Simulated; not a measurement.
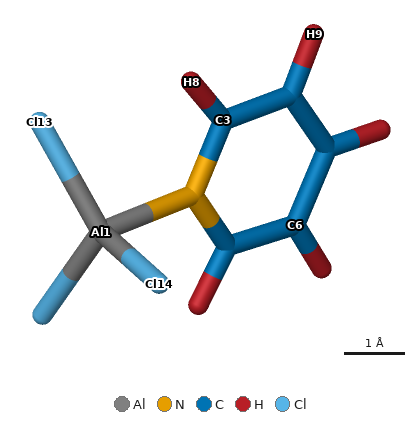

The structure as given in the input (stick view, seen at a tilt; atoms are numbered from 1 in the order of the input). Sticks mark near contacts.

**Molecular dynamics, with input and output: C5H5AlCl3N (part 1 of 2)**

The run: molecular dynamics of C5H5AlCl3N (Al(py)Cl3). Method and program: UKS r2SCAN-d3bj/def2-SVP.

The geometry comes from this level: PBE-D4/def2-SVP. Figures and captions count atoms from 1; the log counts them from 0 in places.

Input file:
```yaml
crystal:
  periodic: [false, false, false]
  atoms:
    - {symbol: Al, position_ang: [0.012428, -0.010796, -2.548669]}
    - {symbol: N, position_ang: [0.033918, -0.050365, -0.536709]}
    - {symbol: C, position_ang: [1.050510, 0.524262, 0.146813]}
    - {symbol: C, position_ang: [1.047690, 0.595799, 1.541856]}
    - {symbol: C, position_ang: [-0.036638, 0.053070, 2.246508]}
    - {symbol: C, position_ang: [-1.080720, -0.550765, 1.530581]}
    - {symbol: C, position_ang: [-1.010236, -0.587259, 0.136141]}
    - {symbol: H, position_ang: [1.875341, 0.913518, -0.470533]}
    - {symbol: H, position_ang: [1.890973, 1.070219, 2.062473]}
    - {symbol: H, position_ang: [-0.065777, 0.096217, 3.345786]}
    - {symbol: H, position_ang: [-1.945063, -0.996316, 2.042245]}
    - {symbol: H, position_ang: [-1.783077, -1.062354, -0.487990]}
    - {symbol: Cl, position_ang: [2.099671, 0.023714, -3.018517]}
    - {symbol: Cl, position_ang: [-1.042582, 1.791519, -2.976433]}
    - {symbol: Cl, position_ang: [-1.046419, -1.810463, -3.013534]}
basis:
  gaussian: {orbitals: def2-SVP}
magnetization: {spin_polarized: true, initial_magnetization: 0}
hamiltonian: {xc: {name: r2SCAN}, dispersion: d3bj}
md: {timestep: 2 fs, n_steps: 15, ensemble: nvt_langevin, temperature: 1500, initial_velocities: maxwell_boltzmann, friction: 0.01, seed: 623}
scf: {omitted_lower_state_checks: [starts]}
```

Run on 2 CPU threads and a GPU, shared host.

Run as:
```bash
dft run in.yaml --threads 2 --pin off --events-out ev --progress --plain --max-ram 32768MiB --backend cuda --devices 0, --max-vram 18GiB
```

What the program printed:
```
Warning: the engine holds no damping parameters fitted to this dispersion correction and functional, so the run takes those fitted to r2scan beside the three-body term, which d3bj leaves out (hamiltonian.dispersion, under Limitations)
Functional definition: r2SCAN
  name "r2SCAN"
  cite "Furness, Kaplan, Ning, Perdew & Sun, J. Phys. Chem. Lett. 11, 8208 (2020) doi:10.1021/acs.jpclett.0c02405"
  cite "Furness, Kaplan, Ning, Perdew & Sun, J. Phys. Chem. Lett. 11, 9248 (2020) doi:10.1021/acs.jpclett.0c03077"
  parent r2scan
  parameter k0 = 0.174
  parameter k1 = 0.065
  parameter a1 = 4.9479
  exchange = r2scan_x(k0 = k0, k1 = k1, a1 = a1)
  correlation = r2scan_c
these checks for a lower state are left out or cut short: starts
2030 factors; their error is unknown
mean field evaluation 1: about -50897.2560 eV, gradient 3.4e1 eV
mean field evaluation 2: about -50895.4523 eV, gradient 3.9e1 eV
mean field evaluation 4: about -50903.1735 eV, gradient 2.7e0 eV
mean field evaluation 8: about -50903.0733 eV, gradient 2.9e-1 eV
mean field evaluation 16: about -50903.0737 eV, gradient 2.8e-4 eV
mean field -50903.07369260 eV, -1870.6534548606 hartree, gradient 2.1e-5 eV, S^2 0.000000; 0 other end points of the search recorded, 0 dependent functions left out
the calculation of the forces begins
reference -50903.07370654 eV, -1870.6534553727 hartree; 53, 53 occupied and 128, 128 virtual orbitals, 2030 factors
md step     0: t =     0.00 fs  T =  1400.0 K  F+E_penalty+E_count = -50903.25167248 eV  E_kin = 2.714460 eV  (37 SCF iters)
these checks for a lower state are left out or cut short: starts, cluster_reference, orbital_swaps, neighbouring_geometries, increment
2030 factors; their error is unknown
mean field -50902.34050430 eV, -1870.6265106873 hartree, gradient 1.2e-5 eV, S^2 0.000000; 0 other end points of the search recorded, 0 dependent functions left out
[... from here on the field's lines of each further geometry are left out, up to the last ...]
md step     1: t =     2.00 fs  T =  1154.5 K  F+E_penalty+E_count = -50902.51863309 eV  E_kin = 2.238403 eV  (39 SCF iters, 3 dispersion substeps)
md step     2: t =     4.00 fs  T =   991.7 K  F+E_penalty+E_count = -50902.28220444 eV  E_kin = 1.922733 eV  (39 SCF iters, 3 dispersion substeps)
md step     3: t =     6.00 fs  T =   929.9 K  F+E_penalty+E_count = -50902.21665844 eV  E_kin = 1.802943 eV  (39 SCF iters, 3 dispersion substeps)
md step     4: t =     8.00 fs  T =   772.6 K  F+E_penalty+E_count = -50901.45867005 eV  E_kin = 1.497958 eV  (39 SCF iters, 3 dispersion substeps)
md step     5: t =    10.00 fs  T =  1218.5 K  F+E_penalty+E_count = -50902.36357079 eV  E_kin = 2.362567 eV  (39 SCF iters, 3 dispersion substeps)
md step     6: t =    12.00 fs  T =  1216.0 K  F+E_penalty+E_count = -50901.81517587 eV  E_kin = 2.357793 eV  (38 SCF iters, 3 dispersion substeps)
md step     7: t =    14.00 fs  T =  1488.9 K  F+E_penalty+E_count = -50902.10285494 eV  E_kin = 2.886755 eV  (38 SCF iters, 3 dispersion substeps)
md step     8: t =    16.00 fs  T =  1573.3 K  F+E_penalty+E_count = -50902.34259708 eV  E_kin = 3.050412 eV  (39 SCF iters, 3 dispersion substeps)
md step     9: t =    18.00 fs  T =  1343.9 K  F+E_penalty+E_count = -50901.18769714 eV  E_kin = 2.605774 eV  (40 SCF iters, 3 dispersion substeps)
md step    10: t =    20.00 fs  T =  1493.4 K  F+E_penalty+E_count = -50901.94954581 eV  E_kin = 2.895473 eV  (40 SCF iters, 3 dispersion substeps)
md step    11: t =    22.00 fs  T =  1138.1 K  F+E_penalty+E_count = -50901.00929581 eV  E_kin = 2.206636 eV  (39 SCF iters, 3 dispersion substeps)
md step    12: t =    24.00 fs  T =  1246.6 K  F+E_penalty+E_count = -50901.25920352 eV  E_kin = 2.416941 eV  (40 SCF iters, 3 dispersion substeps)
md step    13: t =    26.00 fs  T =  1317.1 K  F+E_penalty+E_count = -50901.57368393 eV  E_kin = 2.553661 eV  (41 SCF iters, 3 dispersion substeps)
md step    14: t =    28.00 fs  T =  1039.1 K  F+E_penalty+E_count = -50900.40767385 eV  E_kin = 2.014684 eV  (41 SCF iters, 3 dispersion substeps)
the calculation of the forces begins
reference -50901.30869651 eV, -1870.5885924507 hartree; 53, 53 occupied and 128, 128 virtual orbitals, 2030 factors
these checks for a lower state are left out or cut short: starts
2030 factors; their error is unknown
mean field -50901.30868224 eV, -1870.5885919260 hartree, gradient 2.4e-5 eV, S^2 0.000000; 0 other end points of the search recorded, 0 dependent functions left out
the calculation of the forces begins
reference -50901.30869651 eV, -1870.5885924507 hartree; 53, 53 occupied and 128, 128 virtual orbitals, 2030 factors
md step    15: t =    30.00 fs  T =  1534.6 K  F+E_penalty+E_count = -50901.48617050 eV  E_kin = 2.975435 eV  (23 SCF iters, 3 dispersion substeps)
```

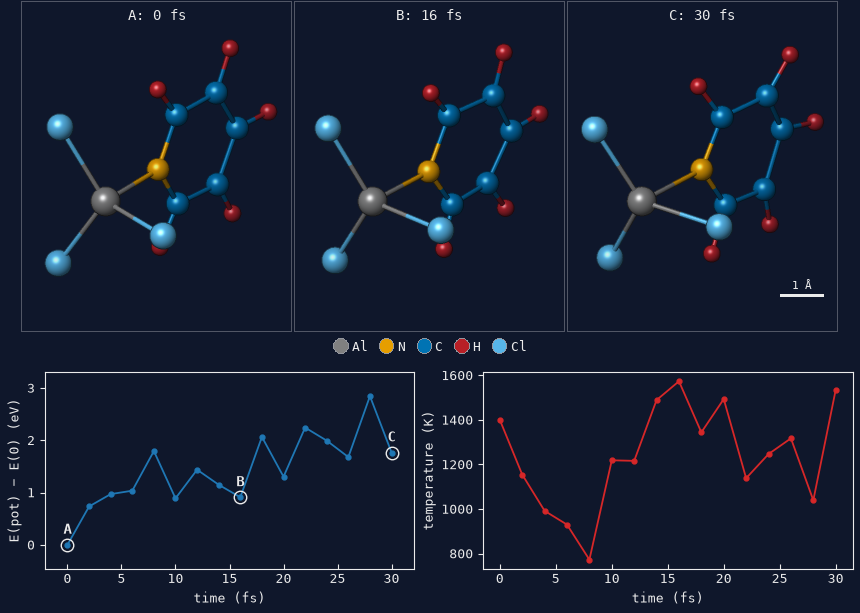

Frames of the molecular dynamics (ball-and-stick, seen at a tilt) above the curves, on which the letters mark them. The trajectory kept here has 16 frames over 30 fs. The temperature starts at 1400 K, ranges from 773 to 1573 K and averages 1336 K over the second half. The potential energy ends 1.766 eV above its first value. After an unweighted best fit of the last frame on the first, the root-mean-square displacement is 0.23 Å, and Cl13 has moved furthest (0.44 Å).

```
Total energy: -50901.48618478 eV, -1870.5951150241 hartree
Atom 0 at     0.007801    -0.044163    -2.824352 Å, force    -0.177334     0.958738     2.012856 eV/Å
Atom 1 at     0.064645    -0.091831    -0.567983 Å, force    -1.431456    -0.741658     0.586139 eV/Å
Atom 2 at     1.074774     0.446924     0.081536 Å, force     2.571218     0.918138    -0.819092 eV/Å
Atom 3 at     1.121790     0.728179     1.437155 Å, force    -1.507089    -1.608836     2.782408 eV/Å
Atom 4 at     0.132530     0.071100     2.204961 Å, force    -3.859188    -0.457188     1.192438 eV/Å
Atom 5 at    -1.075909    -0.505458     1.584418 Å, force     1.873184    -0.158076    -0.839816 eV/Å
Atom 6 at    -1.016625    -0.500134     0.199972 Å, force    -1.900899    -0.292160    -2.538651 eV/Å
Atom 7 at     2.011506     0.623284    -0.501801 Å, force    -0.736901     0.265073    -0.019072 eV/Å
Atom 8 at     1.854196     1.237621     2.087153 Å, force     0.387926    -0.052555    -1.122139 eV/Å
Atom 9 at    -0.057751     0.048096     3.335481 Å, force     1.395993     0.522455    -1.238154 eV/Å
Atom 10 at    -1.989316    -1.088986     1.969090 Å, force     1.618887     1.243903     0.344762 eV/Å
Atom 11 at    -1.977934    -0.840286    -0.400956 Å, force     2.208787     0.576841     0.978575 eV/Å
Atom 12 at     2.034494    -0.042047    -3.540077 Å, force    -0.730695    -0.055541     0.223076 eV/Å
Atom 13 at    -1.000364     1.897642    -2.584724 Å, force     0.405719    -0.812937    -0.647025 eV/Å
Atom 14 at    -1.183866    -1.783878    -2.694252 Å, force    -0.118153    -0.306196    -0.896307 eV/Å
Dipole moment:     0.083155    -0.104326     1.273662 e Å
Checks for a lower state left out: starts
```

Trajectory as extended XYZ (Å, eV, eV/Å), 14 of the 16 frames kept, from step=0 to step=15:
```
15
Properties=species:S:1:pos:R:3:forces:R:3 step=0 time_fs=0.0 energy=-50903.25167 temperature=1400.0
Al    0.0124   -0.0108   -2.5487    0.0068  -0.0037   0.0582
N     0.0339   -0.0504   -0.5367    0.0015  -0.0046   0.1494
C     1.0505    0.5243    0.1468   -0.0579  -0.0352   0.0005
C     1.0477    0.5958    1.5419   -0.0285  -0.0111  -0.0450
C    -0.0366    0.0531    2.2465    0.0040  -0.0065  -0.0613
C    -1.0807   -0.5508    1.5306    0.0268   0.0145  -0.0450
C    -1.0102   -0.5873    0.1361    0.0623   0.0293   0.0088
H     1.8753    0.9135   -0.4705   -0.1712  -0.0665   0.1653
H     1.8910    1.0702    2.0625   -0.1790  -0.1013  -0.1106
H    -0.0658    0.0962    3.3458    0.0070  -0.0098  -0.2391
H    -1.9451   -0.9963    2.0422    0.1861   0.0951  -0.1106
H    -1.7831   -1.0624   -0.4880    0.1452   0.1052   0.1598
Cl    2.0997    0.0237   -3.0185   -0.1609  -0.0109   0.0221
Cl   -1.0426    1.7915   -2.9764    0.0732  -0.1256   0.0276
Cl   -1.0464   -1.8105   -3.0135    0.0846   0.1311   0.0200
15
Properties=species:S:1:pos:R:3:forces:R:3 step=1 time_fs=2.0 energy=-50902.51863 temperature=1154.5
Al    0.0157   -0.0206   -2.5664    0.0216   0.1130   0.3724
N     0.0390   -0.0540   -0.5229   -0.2909  -0.0673  -1.2070
C     1.0412    0.5135    0.1511    2.1487   1.2928  -1.8769
C     1.0171    0.5928    1.5142    1.9019   1.3866   2.4400
C    -0.0170    0.0745    2.2460   -1.3854  -1.2759   2.2833
C    -1.0434   -0.5590    1.5207    1.6642   1.4222  -0.6911
C    -1.0183   -0.5612    0.1395   -1.2279  -1.3673  -1.4610
H     1.9454    0.9839   -0.4567   -1.9929  -1.1551   1.0230
H     1.8104    1.1041    2.1391   -0.4480  -0.4632  -1.1952
H    -0.0196    0.0748    3.4413   -0.0385   0.1369  -2.7244
H    -1.8884   -0.9503    1.9400   -2.3676  -1.2645   1.6710
H    -1.8760   -1.0969   -0.5110    2.0527   1.3584   1.4034
Cl    2.0950    0.0241   -3.0481   -0.1296  -0.0332   0.0199
Cl   -1.0356    1.7918   -2.9532    0.0500  -0.1217  -0.0064
Cl   -1.0541   -1.8144   -2.9918    0.0417   0.0384  -0.0507
15
Properties=species:S:1:pos:R:3:forces:R:3 step=2 time_fs=4.0 energy=-50902.28220 temperature=991.7
Al    0.0183   -0.0288   -2.5841    0.0042   0.2112   0.6355
N     0.0445   -0.0574   -0.5094   -0.7995  -0.2696  -2.5183
C     1.0413    0.5030    0.1434    2.1565   1.7027  -1.3781
C     0.9932    0.5900    1.4988    2.6967   2.0181   3.0184
C    -0.0012    0.0930    2.2545   -2.4002  -2.4070   1.7854
C    -1.0031   -0.5620    1.5083   -0.9264   0.6665   0.8317
C    -1.0325   -0.5448    0.1414   -0.5670  -1.3460  -1.6501
H     1.9246    1.0257   -0.4200   -1.7110  -1.2983   0.6107
H     1.7134    1.1104    2.1797    0.3376  -0.1368  -1.4124
H     0.0152    0.0570    3.4270   -0.1173   0.3253  -2.3064
H    -1.9154   -0.9394    1.8954   -0.8181  -0.6399   1.2270
H    -1.9138   -1.0709   -0.4843    2.1977   1.3829   1.2668
Cl    2.0890    0.0268   -3.0787   -0.0933  -0.0509   0.0235
Cl   -1.0289    1.7945   -2.9301    0.0336  -0.1295  -0.0339
Cl   -1.0614   -1.8176   -2.9714    0.0066  -0.0288  -0.0998
15
Properties=species:S:1:pos:R:3:forces:R:3 step=3 time_fs=6.0 energy=-50902.21666 temperature=929.9
Al    0.0194   -0.0354   -2.6014   -0.0224   0.2969   0.8298
N     0.0479   -0.0590   -0.5049   -1.1438  -0.3875  -3.2618
C     1.0522    0.4951    0.1308   -0.5880   0.4517   0.9572
C     0.9760    0.5859    1.4953    2.6399   1.8237   1.7467
C     0.0054    0.1031    2.2674   -2.8793  -2.9278  -2.0853
C    -0.9687   -0.5620    1.5001   -4.0760  -0.3361   1.7603
C    -1.0497   -0.5360    0.1350    2.2651   0.0274   0.1274
H     1.8279    1.0186   -0.3771    0.8350   0.0345  -1.0005
H     1.6433    1.0909    2.1695    1.6062   0.7140  -0.6568
H     0.0309    0.0455    3.3168   -0.0878   0.3128   1.5754
H    -1.9663   -0.9416    1.8888    1.3643   0.1487   0.4819
H    -1.8756   -0.9889   -0.4155    0.1536   0.1203  -0.3075
Cl    2.0828    0.0323   -3.1100   -0.0710  -0.0677   0.0326
Cl   -1.0233    1.7990   -2.9074    0.0205  -0.1390  -0.0652
Cl   -1.0718   -1.8195   -2.9514   -0.0161  -0.0719  -0.1341
```

The run behind this (15 atoms in its input) took 65 s of wall time on one NVIDIA H100 GPU, with 2 threads of AMD EPYC 7R13. The machine and GPU were shared with other jobs. The program was a development build.
